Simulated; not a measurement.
# Charge state +1 of H_i (bond centre, by F) in KAsF6 (R-3)

Wanted: the geometry of H_i (bond centre, by F) at charge +1 in KAsF6 (R-3), and the states that it brings. We take a cell of 64 host atoms with 1 H put in.

Calculated with an electronic-structure code; plane-wave PAW DFT, PBEsol; relaxation and single points of a defect supercell at fixed charge in a uniform background.

## 1. Starting point

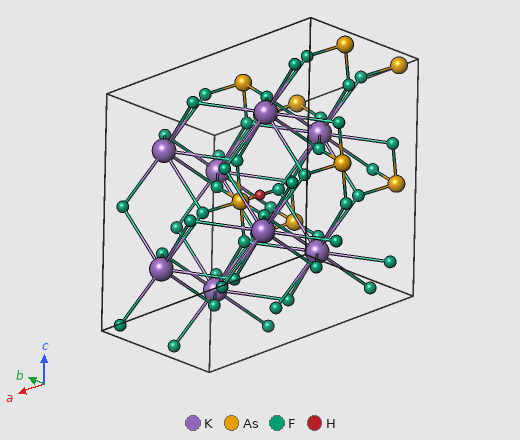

Start, viewed from a free direction; potassium purple, arsenic orange, fluorine teal, hydrogen red.

The cell holds 65 atoms: 8 K, 8 As, 48 F and 1 H. Cell: a = 9.871 Å, b = 9.871 Å, c = 9.871 Å, α = 98.2°, β = 98.2°, γ = 98.2°. It derives from KAsF6 (space group R-3). Nearest the centre at fractional (0.442, 0.431, 0.520): H65 at 0.00 Å, F14 at 0.86 Å, As58 at 0.89 Å, F23 at 1.94 Å, F32 at 1.96 Å, F37 at 1.96 Å, F43 at 1.99 Å, F52 at 2.64 Å. The cell carries charge +1.

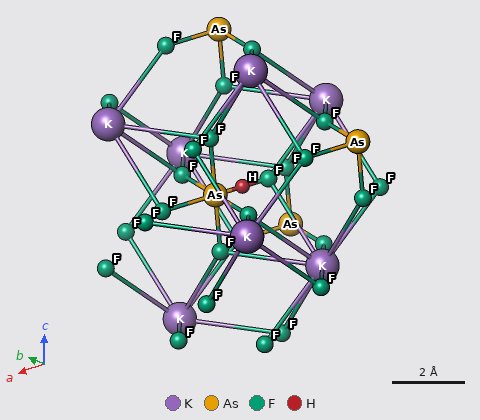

The atoms within 5 Å of the centre.

Screening for the image-charge correction: ε∞ = (1.98, 1.98, 2.03), ε0 = (8.00, 8.00, 5.61), from a response run on this crystal (DFPT, PBEsol) at that run's own cell.

The cell's shortest repeat is 9.9 Å.

## 2. Relaxing the atoms, PBEsol

Each atom starts 0.05 Å or so off its site in a random direction. Forces are taken at the zone centre alone. The cell holds 1 electron fewer than the neutral one, with a uniform background that keeps it neutral on the whole.

The input, qp1.relax_smeared/input.yaml:

```yaml
crystal:
  lattice:
    - [7.45954646, 4.30677116, 4.82164647]
    - [-7.45954646, 4.30677116, 4.82164647]
    - [0.0, -8.61354232, 4.82164647]
  atoms:
    - { symbol: K, position: [0.25, 0.25, 0.25] }
    - { symbol: As, position: [0.0, 0.0, 0.0] }
    - { symbol: F, position: [0.13879414, 0.46220658, 0.11197573] }
    - { symbol: F, position: [0.11197573, 0.13879414, 0.46220658] }
    - { symbol: F, position: [0.03779342, 0.38802427, 0.36120586] }
    - { symbol: F, position: [0.38802427, 0.36120586, 0.03779342] }
    - { symbol: F, position: [0.36120586, 0.03779342, 0.38802427] }
    - { symbol: F, position: [0.46220658, 0.11197573, 0.13879414] }
    - { symbol: K, position: [0.25, 0.25, 0.75] }
    - { symbol: As, position: [0.0, 0.0, 0.5] }
    - { symbol: F, position: [0.13879414, 0.46220658, 0.61197573] }
    - { symbol: F, position: [0.11197573, 0.13879414, 0.96220658] }
    - { symbol: F, position: [0.03779342, 0.38802427, 0.86120586] }
    - { symbol: F, position: [0.38802427, 0.36120586, 0.53779342] }
    - { symbol: F, position: [0.36120586, 0.03779342, 0.88802427] }
    - { symbol: F, position: [0.46220658, 0.11197573, 0.63879414] }
    - { symbol: K, position: [0.25, 0.75, 0.25] }
    - { symbol: As, position: [0.0, 0.5, 0.0] }
    - { symbol: F, position: [0.13879414, 0.96220658, 0.11197573] }
    - { symbol: F, position: [0.11197573, 0.63879414, 0.46220658] }
    - { symbol: F, position: [0.03779342, 0.88802427, 0.36120586] }
    - { symbol: F, position: [0.38802427, 0.86120586, 0.03779342] }
    - { symbol: F, position: [0.36120586, 0.53779342, 0.38802427] }
    - { symbol: F, position: [0.46220658, 0.61197573, 0.13879414] }
    - { symbol: K, position: [0.25, 0.75, 0.75] }
    - { symbol: As, position: [0.0, 0.5, 0.5] }
    - { symbol: F, position: [0.13879414, 0.96220658, 0.61197573] }
    - { symbol: F, position: [0.11197573, 0.63879414, 0.96220658] }
    - { symbol: F, position: [0.03779342, 0.88802427, 0.86120586] }
    - { symbol: F, position: [0.38802427, 0.86120586, 0.53779342] }
    - { symbol: F, position: [0.36120586, 0.53779342, 0.88802427] }
    - { symbol: F, position: [0.46220658, 0.61197573, 0.63879414] }
    - { symbol: K, position: [0.75, 0.25, 0.25] }
    - { symbol: As, position: [0.5, 0.0, 0.0] }
    - { symbol: F, position: [0.63879414, 0.46220658, 0.11197573] }
    - { symbol: F, position: [0.61197573, 0.13879414, 0.46220658] }
    - { symbol: F, position: [0.53779342, 0.38802427, 0.36120586] }
    - { symbol: F, position: [0.88802427, 0.36120586, 0.03779342] }
    - { symbol: F, position: [0.86120586, 0.03779342, 0.38802427] }
    - { symbol: F, position: [0.96220658, 0.11197573, 0.13879414] }
    - { symbol: K, position: [0.75, 0.25, 0.75] }
    - { symbol: As, position: [0.5, 0.0, 0.5] }
    - { symbol: F, position: [0.63879414, 0.46220658, 0.61197573] }
    - { symbol: F, position: [0.61197573, 0.13879414, 0.96220658] }
    - { symbol: F, position: [0.53779342, 0.38802427, 0.86120586] }
    - { symbol: F, position: [0.88802427, 0.36120586, 0.53779342] }
    - { symbol: F, position: [0.86120586, 0.03779342, 0.88802427] }
    - { symbol: F, position: [0.96220658, 0.11197573, 0.63879414] }
    - { symbol: K, position: [0.75, 0.75, 0.25] }
    - { symbol: As, position: [0.5, 0.5, 0.0] }
    - { symbol: F, position: [0.63879414, 0.96220658, 0.11197573] }
    - { symbol: F, position: [0.61197573, 0.63879414, 0.46220658] }
    - { symbol: F, position: [0.53779342, 0.88802427, 0.36120586] }
    - { symbol: F, position: [0.88802427, 0.86120586, 0.03779342] }
    - { symbol: F, position: [0.86120586, 0.53779342, 0.38802427] }
    - { symbol: F, position: [0.96220658, 0.61197573, 0.13879414] }
    - { symbol: K, position: [0.75, 0.75, 0.75] }
    - { symbol: As, position: [0.5, 0.5, 0.5] }
    - { symbol: F, position: [0.63879414, 0.96220658, 0.61197573] }
    - { symbol: F, position: [0.61197573, 0.63879414, 0.96220658] }
    - { symbol: F, position: [0.53779342, 0.88802427, 0.86120586] }
    - { symbol: F, position: [0.88802427, 0.86120586, 0.53779342] }
    - { symbol: F, position: [0.86120586, 0.53779342, 0.88802427] }
    - { symbol: F, position: [0.96220658, 0.61197573, 0.63879414] }
    - { symbol: H, position: [0.442025, 0.430776, 0.519555] }
  host:
    repeats: [2, 2, 2]
    atoms:
      - { symbol: K, position: [0.5, 0.5, 0.5] }
      - { symbol: As, position: [0.0, 0.0, 0.0] }
      # ... 6 more atoms of the perfect host
total_charge: 1
basis:
  ecutwfc: 420
  xc_grid: 2
hamiltonian:
  xc: pbesol
kpoints:
  mp_grid: { grid: [1, 1, 1] }
scf:
  occupations: { method: fermi_dirac, width: 0.01 }
  max_iter: 80
output:
  forces: true
  charged_corrections:
    epsilon: [1.98, 1.98, 2.03]
    static_epsilon: [8.0, 8.0, 5.61]
    defect_position: [0.442025, 0.430776, 0.519555]
relax:
  f_tol: 0.01
  max_steps: 80
  random_displacement: { amplitude: 0.05, seed: 1427 }
checkpoint:
  write: "../qp1.relax_smeared.run"
  compress: false
  write_wavefunctions: true
  write_every: 100000
```

Launch:

```bash
$ dft run input.yaml --threads 4 --pin off --max-ram 7536MiB --backend cpu --events-out ev --progress --plain --runs-dir out
```

Numbers of over 12 decimals in the logs are rounded to 6 here.

Log:

```text
[... repeated set-up lines and file paths are left out, and long positions are rounded to six places ...]
Engine: dft, aarch64-unknown-linux-gnu
Pseudopotentials: kind: paw
Pseudopotential: K, paw, valence charge 9, recommended cutoff 420 eV (normal), K.paw
Pseudopotential: As, paw, valence charge 15, recommended cutoff 420 eV (normal), As.paw
Pseudopotential: F, paw, valence charge 7, recommended cutoff 420 eV (normal), F.paw
Pseudopotential: H, paw, valence charge 1, recommended cutoff 420 eV (normal), H.paw
Functional definition: PBEsol
  exchange = pbesol_x
  correlation = pbesol_c
Crystal: 65 atoms, lattice volume = 929.417 Å³
Basis set: ecut = 420 eV, 18215 PW (Γ), exchange–correlation on 144×144×144 points (8 copies of the dense FFT grid, shifted against one another)
Bands: 329, of which v1, the nominal top of the filled ones, is band 264 counted from 1 (263 counted from 0)
Symmetry: 1 space group operations
k-points: 1
Non-local potential: K, projectors of the file, l = 0: 3, l = 1: 2, l = 2: 2
Non-local potential: As, projectors of the file, l = 0: 2, l = 1: 2, l = 2: 3, l = 3: 1
Non-local potential: F, projectors of the file, l = 0: 2, l = 1: 2, l = 2: 1
Non-local potential: H, projectors of the file, l = 0: 2, l = 1: 1
PAW form: soft (Blöchl's): semilocal exchange-correlation on the pseudo side does not see the compensation charge
PAW frozen core: K, regenerated for the run's functional, and the local potential with it (the file was generated under x = pbe(κ = 0.804, μ = 0.219515), c = pbe(β = 0.066725))
PAW frozen core: As, regenerated for the run's functional, and the local potential with it (the file was generated under x = pbe(κ = 0.804, μ = 0.219515), c = pbe(β = 0.066725))
PAW frozen core: F, regenerated for the run's functional, and the local potential with it (the file was generated under x = pbe(κ = 0.804, μ = 0.219515), c = pbe(β = 0.066725))
PAW one-centre angular grid: K, 110 points (default); XC on 64 Gauss nodes
PAW one-centre angular grid: As, 590 points (default); XC on 64 Gauss nodes
PAW one-centre angular grid: F, 110 points (default); XC on 64 Gauss nodes
PAW one-centre angular grid: H, 110 points (default); XC on 64 Gauss nodes
Initial density: superposition of atomic densities (neutral atoms scaled as one to the charged cell's electrons: chi_scale 0, normalization atom), corrected by the library's trained network
Initial wavefunctions: pseudopotential atomic-orbital guess
Functional: x = pbesol(κ = 0.804, μ = 0.123457), c = pbesol(β = 0.046)
SCF iter   1: F=—  HF=-89077.926552 eV  |F-HF|=—  |Δ(HF+E_count)|=         —  Δρ=1.47e-2  dr2=1.79e0  ethr=1.77e-3  ⟨swp⟩=6.0  Hψ=1376  notcnv=0  defer=29
preconditioner: auto → Resta (q_TF=auto, 2.483 Å⁻¹)  ε∞=2.9  [insulator: Δε(μ)=3.533 eV  Ē_g=18.515 eV  σ=0.010 eV  W_gap=1.00  n_scr=230 (ndim 8)  ℏωp=25.7 eV  f_vac=0.207  D(μ)=0.00/eV (n_scr^D=0)  ε∞_Penn≈2.9]
SCF iter   2: F=—  HF=-89077.334339 eV  |F-HF|=—  |Δ(HF+E_count)|=   5.92e-1  Δρ=5.12e-3  dr2=3.16e-1  ethr=3.39e-4  ⟨swp⟩=3.0  Hψ=652  notcnv=0  defer=57
SCF iter   3: F=—  HF=-89077.206655 eV  |F-HF|=—  |Δ(HF+E_count)|=   1.28e-1  Δρ=2.15e-3  dr2=8.50e-2  ethr=5.98e-5  ⟨swp⟩=3.0  Hψ=652  notcnv=0  defer=57
SCF iter   4: F=—  HF=-89077.165815 eV  |F-HF|=—  |Δ(HF+E_count)|=   4.08e-2  Δρ=7.47e-4  dr2=1.12e-2  ethr=1.61e-5  ⟨swp⟩=3.0  Hψ=545  notcnv=0  defer=57
SCF iter   5: F=—  HF=-89077.161813 eV  |F-HF|=—  |Δ(HF+E_count)|=   4.00e-3  Δρ=5.49e-4  dr2=2.29e-3  ethr=2.11e-6  ⟨swp⟩=2.0  Hψ=651  notcnv=0  defer=57
SCF iter   6: F=—  HF=-89077.162573 eV  |F-HF|=—  |Δ(HF+E_count)|=   7.60e-4  Δρ=2.30e-4  dr2=3.18e-4  ethr=4.33e-7  ⟨swp⟩=2.0  Hψ=544  notcnv=0  defer=57
SCF iter   7: F=—  HF=-89077.162566 eV  |F-HF|=—  |Δ(HF+E_count)|=   7.22e-6  Δρ=8.01e-5  dr2=3.61e-5  ethr=6.02e-8  ⟨swp⟩=2.0  Hψ=537  notcnv=0  defer=57
SCF iter   8: F=—  HF=-89077.162579 eV  |F-HF|=—  |Δ(HF+E_count)|=   1.27e-5  Δρ=2.55e-5  dr2=4.31e-6  ethr=6.83e-9  ⟨swp⟩=2.0  Hψ=528  notcnv=0  defer=57
SCF iter   9: F=-89077.162582 eV  HF=-89077.162581 eV  |F-HF|=1.27e-7  |Δ(HF+E_count)|=   2.92e-6  Δρ=1.25e-5  dr2=1.08e-6  ethr=4.73e-10  ⟨swp⟩=4.0  Hψ=1051  notcnv=0
SCF 1 converged in 9 iterations: F = -89077.162582 eV  dr2 = 1.08e-6
  greatest PAW one-centre occupation: 1.000 electrons in one spin orbital (limit 2), on the As atom at site 1 (counted from 0), in its partial waves of l = 2
relax step   1: F+E_penalty+E_count = -89077.16258156 eV  Δ(F+E_penalty+E_count) = +0.000e0 eV  max|allowed force component| = 4.602e1 eV/Å  Δτ_max = 0.0000 Å  (9 SCF iters, dr2 threshold 2.50e-6 eV, accepted)
[... the SCF cycles and remarks between the steps are left out from here to the last step ...]
relax step   2: F+E_penalty+E_count = -89087.11721365 eV  Δ(F+E_penalty+E_count) = -9.955e0 eV  max|allowed force component| = 2.018e1 eV/Å  Δτ_max = 0.1950 Å  (7 SCF iters, dr2 threshold 1.00e-4 eV, accepted)
relax step   3: F+E_penalty+E_count = -89091.70755922 eV  Δ(F+E_penalty+E_count) = -4.590e0 eV  max|allowed force component| = 7.663e0 eV/Å  Δτ_max = 0.1976 Å  (7 SCF iters, dr2 threshold 1.00e-4 eV, accepted)
relax step   4: F+E_penalty+E_count = -89093.48974724 eV  Δ(F+E_penalty+E_count) = -1.782e0 eV  max|allowed force component| = 3.125e0 eV/Å  Δτ_max = 0.1944 Å  (7 SCF iters, dr2 threshold 1.00e-4 eV, accepted)
relax step   5: F+E_penalty+E_count = -89094.12301418 eV  Δ(F+E_penalty+E_count) = -6.333e-1 eV  max|allowed force component| = 1.959e0 eV/Å  Δτ_max = 0.1948 Å  (6 SCF iters, dr2 threshold 1.00e-4 eV, accepted)
relax step   6: F+E_penalty+E_count = -89094.36415506 eV  Δ(F+E_penalty+E_count) = -2.411e-1 eV  max|allowed force component| = 1.351e0 eV/Å  Δτ_max = 0.1949 Å  (6 SCF iters, dr2 threshold 1.00e-4 eV, accepted)
relax step   7: F+E_penalty+E_count = -89094.54853033 eV  Δ(F+E_penalty+E_count) = -1.844e-1 eV  max|allowed force component| = 1.394e0 eV/Å  Δτ_max = 0.2000 Å  (5 SCF iters, dr2 threshold 1.00e-4 eV, accepted)
relax step   8: F+E_penalty+E_count = -89094.78754405 eV  Δ(F+E_penalty+E_count) = -2.390e-1 eV  max|allowed force component| = 1.410e0 eV/Å  Δτ_max = 0.1994 Å  (5 SCF iters, dr2 threshold 1.00e-4 eV, accepted)
relax step   9: F+E_penalty+E_count = -89095.02771349 eV  Δ(F+E_penalty+E_count) = -2.402e-1 eV  max|allowed force component| = 2.039e0 eV/Å  Δτ_max = 0.1951 Å  (5 SCF iters, dr2 threshold 1.00e-4 eV, accepted)
relax step  10: F+E_penalty+E_count = -89095.29596265 eV  Δ(F+E_penalty+E_count) = -2.682e-1 eV  max|allowed force component| = 1.736e0 eV/Å  Δτ_max = 0.1950 Å  (6 SCF iters, dr2 threshold 1.00e-4 eV, accepted)
relax step  11: F+E_penalty+E_count = -89095.56918378 eV  Δ(F+E_penalty+E_count) = -2.732e-1 eV  max|allowed force component| = 1.354e0 eV/Å  Δτ_max = 0.1948 Å  (6 SCF iters, dr2 threshold 1.00e-4 eV, accepted)
relax step  12: F+E_penalty+E_count = -89095.85387379 eV  Δ(F+E_penalty+E_count) = -2.847e-1 eV  max|allowed force component| = 9.334e-1 eV/Å  Δτ_max = 0.1983 Å  (7 SCF iters, dr2 threshold 1.00e-4 eV, accepted)
relax step  13: F+E_penalty+E_count = -89096.00976967 eV  Δ(F+E_penalty+E_count) = -1.559e-1 eV  max|allowed force component| = 6.368e-1 eV/Å  Δτ_max = 0.1935 Å  (7 SCF iters, dr2 threshold 1.00e-4 eV, accepted)
relax step  14: F+E_penalty+E_count = -89096.00527035 eV  Δ(F+E_penalty+E_count) = +4.499e-3 eV  max|allowed force component| = 6.334e-1 eV/Å  Δτ_max = 0.2000 Å  (7 SCF iters, dr2 threshold 1.00e-4 eV, rejected (line search))
relax step  15: F+E_penalty+E_count = -89096.06689302 eV  Δ(F+E_penalty+E_count) = -5.712e-2 eV  max|allowed force component| = 2.049e-1 eV/Å  Δτ_max = 0.0964 Å  (9 SCF iters, accepted)
relax step  16: F+E_penalty+E_count = -89096.05028552 eV  Δ(F+E_penalty+E_count) = +1.661e-2 eV  max|allowed force component| = 6.617e-1 eV/Å  Δτ_max = 0.0641 Å  (7 SCF iters, dr2 threshold 4.35e-6 eV, rejected (line search))
relax step  17: F+E_penalty+E_count = -89096.07641297 eV  Δ(F+E_penalty+E_count) = -9.520e-3 eV  max|allowed force component| = 1.945e-1 eV/Å  Δτ_max = 0.0312 Å  (9 SCF iters, accepted)
relax step  18: F+E_penalty+E_count = -89096.08515273 eV  Δ(F+E_penalty+E_count) = -8.740e-3 eV  max|allowed force component| = 7.005e-2 eV/Å  Δτ_max = 0.0500 Å  (7 SCF iters, dr2 threshold 3.92e-6 eV, accepted)
relax step  19: F+E_penalty+E_count = -89096.08765250 eV  Δ(F+E_penalty+E_count) = -2.500e-3 eV  max|allowed force component| = 1.627e-2 eV/Å  Δτ_max = 0.0299 Å  (7 SCF iters, dr2 threshold 6.36e-7 eV, accepted)
relax step  20: F+E_penalty+E_count = -89096.08808328 eV  Δ(F+E_penalty+E_count) = -4.308e-4 eV  max|allowed force component| = 6.168e-3 eV/Å  Δτ_max = 0.0136 Å  (7 SCF iters, accepted)
relax step  21: F+E_penalty+E_count = -89096.08821868 eV  Δ(F+E_penalty+E_count) = -1.354e-4 eV  max|allowed force component| = 1.278e-2 eV/Å  Δτ_max = 0.0155 Å  (7 SCF iters, accepted)
SCF iter   1: F=—  HF=-89096.087208 eV  |F-HF|=—  |Δ(HF+E_count)|=         —  Δρ=6.86e-4  dr2=1.46e-3  ethr=1.68e-6  ⟨swp⟩=4.0  Hψ=759  notcnv=0  defer=57
SCF iter   2: F=—  HF=-89096.086832 eV  |F-HF|=—  |Δ(HF+E_count)|=   3.76e-4  Δρ=3.23e-4  dr2=2.67e-4  ethr=2.76e-7  ⟨swp⟩=2.0  Hψ=399  notcnv=0  defer=57
SCF iter   3: F=—  HF=-89096.086800 eV  |F-HF|=—  |Δ(HF+E_count)|=   3.20e-5  Δρ=5.82e-5  dr2=1.56e-5  ethr=5.06e-8  ⟨swp⟩=2.0  Hψ=425  notcnv=0  defer=57
SCF iter   4: F=—  HF=-89096.088264 eV  |F-HF|=—  |Δ(HF+E_count)|=   1.46e-3  Δρ=2.60e-5  dr2=4.21e-6  ethr=2.96e-9  ⟨swp⟩=3.0  Hψ=531  notcnv=0  defer=57
SCF iter   5: F=—  HF=-89096.088264 eV  |F-HF|=—  |Δ(HF+E_count)|=   4.51e-7  Δρ=5.50e-6  dr2=3.30e-7  ethr=7.97e-10  ⟨swp⟩=2.0  Hψ=478  notcnv=0  defer=57
SCF iter   6: F=—  HF=-89096.088264 eV  |F-HF|=—  |Δ(HF+E_count)|=   6.24e-8  Δρ=4.24e-6  dr2=1.19e-7  ethr=1.89e-11  ⟨swp⟩=4.0  Hψ=1029  notcnv=0
SCF iter   7: F=-89096.088264 eV  HF=-89096.088264 eV  |F-HF|=9.17e-10  |Δ(HF+E_count)|=   1.69e-8  Δρ=9.62e-7  dr2=1.05e-8  ethr=1.89e-11  ⟨swp⟩=4.0  Hψ=1023  notcnv=0
SCF 22 converged in 7 iterations: F = -89096.088264 eV  dr2 = 1.05e-8
relax step  22: F+E_penalty+E_count = -89096.08826388 eV  Δ(F+E_penalty+E_count) = -4.521e-5 eV  max|allowed force component| = 5.790e-3 eV/Å  Δτ_max = 0.0045 Å  (7 SCF iters, accepted)
NSCF: frozen V_eff on 1 k-points
the band table was solved once a step of the walk had ended and its energy, with any forces and stress, was formed, with the checks that follow a solve (1281 applications of the Hamiltonian). They found nothing against the state; [...]
SCF converged after 7 iterations
Free energy (F): -89096.088264 eV
Harris-Foulkes:  -89096.088264 eV  (|F-HF|=9.17e-10)
Internal energy: -89096.088264 eV  (E = F + TS)
E sigma→0 (E₀):  -89096.088264 eV
Fermi energy:    3.033783 eV
--- Per-component energies (eV) ---
  E_band       = -6013.832116
  E_kinetic    = 12749.020077
  E_local      = -59268.630702  (includes V_loc(G=0)·N_el)
  E_nonlocal   = -1628.677430
  E_hartree    = 25291.493037
  E_xc         = -5442.586672
  E_vxc        = -6776.580719  (∫ρ·V_xc dr)
  E_paw        = -29810.815729  (= ΣΔE_a)
  E_vpaw       = -1672.046956  (= ΣTr[D̂ρ^β])
  E_aug_tail   = 0.096764  (compensation charges beyond the density's cutoff)
  E_ewald      = -30996.619365
  E_core_change = 10.631757  (= ΣΔE_core)
  E_smearing   = -0.000000  (= −TS)
  E_closure    = 0.000000  (closes the sum)
  E_deformation_potential = 11.032869  (in the stress; not in F)
  Σ components = -89096.088264   (vs F -89096.088264, Δ=0.00e0)
--- Forces (eV/Å), atoms counted from 1 ---
  atom   1  K     -0.00082699    -0.00066176    -0.00436253
  atom   2  As    -0.00195950     0.00578967    -0.00089831
  [... 8 atoms left out ...]
  atom  11  F      0.00082027     0.00318167     0.00003180
  [... 2 atoms left out ...]
  atom  14  F     -0.00000802     0.00180515    -0.00065579
  [... 8 atoms left out ...]
  atom  23  F     -0.00203671     0.00019610    -0.00037278
  [... 8 atoms left out ...]
  atom  32  F     -0.00003002    -0.00096164     0.00066859
  [... 4 atoms left out ...]
  atom  37  F      0.00145609    -0.00036223    -0.00027105
  [... 5 atoms left out ...]
  atom  43  F     -0.00241849    -0.00060380    -0.00072720
  [... 8 atoms left out ...]
  atom  52  F     -0.00037811    -0.00022031    -0.00077653
  [... 5 atoms left out ...]
  atom  58  As     0.00170568    -0.00086710     0.00053026
  [... 6 atoms left out ...]
  atom  65  H      0.00108072    -0.00402452     0.00127946
  max |Σ_I F_I| component: 2.15e-5 eV/Å
--- Charged-cell corrections in eV (Makov–Payne, q = +1.000 e, ε = [8.000, 8.000, 5.610]) ---
  F (periodic)     = -89096.088264  (uncorrected; the corrections below are reported, never added to it)
  E_corr1          = +0.294588  (monopole, q²α_M/2ε̄L, of the cell on which ε is isotropic)
  F Makov-Payne    = -89095.793676  (F + E_corr1; no measured alignment; for a localised charge, not one spread in a band: unchecked)
  no potential alignment in this run, which stands beside a crystal: run the host's input off dft write-host-input, and read the two finished runs by dft place-levels (neither reads a slab, a wire or a sheet, whose cell leaves a vacuum)
--- Band table (eV) ---
  k-point 0: bands = ["-35.2450", "-35.2279", "-35.2007", "-35.1816", [... 321 left out ...] "13.4410", "13.4675", "13.4830", "13.4905"]
--- Relaxed structure (22 steps of the walk, 20 accepted, 0 SCFs on fresh bases) ---
  F+E_penalty+E_count = -89096.08826388 eV   max|allowed force component| = 5.790e-3 eV/Å
  atoms:
    - { symbol: K, position: [0.254224, 0.236658, 0.231610] }
    - { symbol: As, position: [-0.000639, -0.004197, 0.001828] }
    [... 8 atoms left out ...]
    - { symbol: F, position: [0.164323, 0.462632, 0.609938] }
    [... 2 atoms left out ...]
    - { symbol: F, position: [0.351550, 0.382478, 0.532946] }
    [... 8 atoms left out ...]
    - { symbol: F, position: [0.365369, 0.563891, 0.385388] }
    [... 8 atoms left out ...]
    - { symbol: F, position: [0.463815, 0.626962, 0.633072] }
    [... 4 atoms left out ...]
    - { symbol: F, position: [0.513553, 0.387815, 0.360822] }
    [... 5 atoms left out ...]
    - { symbol: F, position: [0.613588, 0.452977, 0.606519] }
    [... 8 atoms left out ...]
    - { symbol: F, position: [0.625354, 0.638980, 0.458884] }
    [... 5 atoms left out ...]
    - { symbol: As, position: [0.498277, 0.516593, 0.493346] }
    [... 6 atoms left out ...]
    - { symbol: H, position: [0.256373, 0.427003, 0.564265] }
```

Run time: 2.3 min. Hardware: 4 threads of Arm Neoverse V2, shared host; peak memory 1.3 GiB.

(Continued in part 2 of 2.)

[Logs are printed without paths, hosts, clocks, repeated set-up lines and the standing remarks that a program may print on its own settings, such as how far it seeks lower states.]

[Hosts, paths, dates, database ids (printed as entryN), source tags and the programs' standing remarks are cut or masked in the printed files.]

[A defect's name tells the site on which it was built; relaxed atoms can leave that site.]

[For some hosts the program warned that the k-mesh of the response run may be too coarse for force constants and the static dielectric constant; such warnings are not shown here.]
